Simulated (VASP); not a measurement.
# Electron bands of ZnS

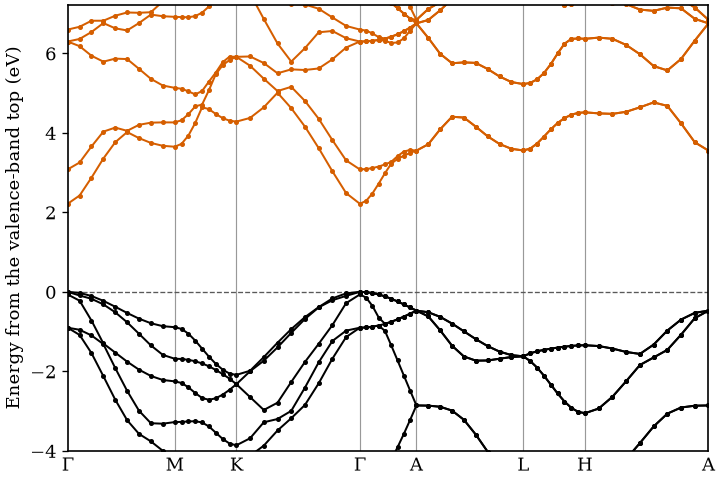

Wurtzite (ZnS) in the hexagonal space group P6₃mc, with a = 3.811 Å and c = 6.234 Å. These bands were computed with PBE in VASP (a plane-wave cutoff of 350 eV and 6 × 6 × 4 k-points). Dots are the computed points. Zero is the top of the valence band.

Both band edges lie at Γ on this path. The gap is 2.22 eV and direct on this path, to within 0.01 eV. PBE as a rule gives too small a gap, so the measured one is probably larger.

| point | highest filled (eV) | lowest empty (eV) | difference (eV) |
| --- | --- | --- | --- |
| Γ | 0.00 | 2.22 | 2.22 |
| M | −0.89 | 3.65 | 4.54 |
| K | −2.09 | 4.28 | 6.37 |
| A | −0.47 | 3.55 | 4.02 |
| L | −1.62 | 3.56 | 5.18 |
| H | −1.34 | 4.52 | 5.86 |

Run time: 15 s on 8 MPI ranks of Intel Xeon Platinum 8259CL at 2.50GHz (Skylake/Cascade Lake), shared host (VASP, SCF and bands, PBE, ZnS, 4 atoms, k-mesh 6×6×4, cutoff 350 eV).
